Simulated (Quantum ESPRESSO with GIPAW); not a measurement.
# ¹⁹F MAS NMR of MgF₂ from first principles

MgF₂ (space group Imma, No. 74). Shieldings were computed by the GIPAW method with PBEsol in Quantum ESPRESSO, after the atoms had been relaxed in the given cell. A straight line, fitted to 13 measured shifts of other solids with a scatter of 7.0 ppm, turns shielding into shift; the zero is CFCl₃. The spectrum is drawn from the tensors for spinning at 60 kHz in 14.1 T, with lines 2.0 ppm wide; couplings between nuclei are left out.

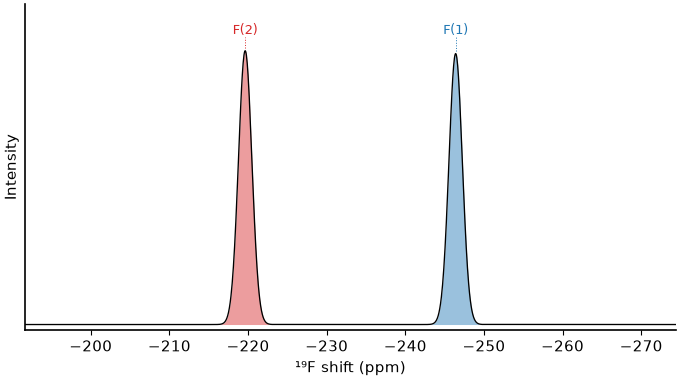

```
site          neighbours  atoms in the computed cell  shift (ppm)
F(2)  three Mg at 2.01 Å                           2       −219.6
F(1)    two Mg at 1.89 Å                           2       −246.4
```

The areas stand as 1 : 1, as the numbers of atoms on the sites do. The scale runs to the left, so the line farthest to the right belongs to the most shielded site, F(1). This is not the usual form of MgF₂, which has the space group P4₂/mnm.

Wall times in the study that this comes from, which may hold more runs than are used here (PBEsol, MgF2, 6 atoms, k-mesh 5×5×5, cutoff 65 Ry), all on 4 MPI ranks of Arm Neoverse V1, shared host:

| program | run | wall time |
| --- | --- | --- |
| Quantum ESPRESSO | SCF | 36 s |
| Quantum ESPRESSO's gipaw.x | NMR shieldings | 14 min |

Each time is that of one step. Some steps read the files of earlier runs, which need not all be listed here.

[This study's Quantum ESPRESSO runs used a patched development version (8.0dev).]
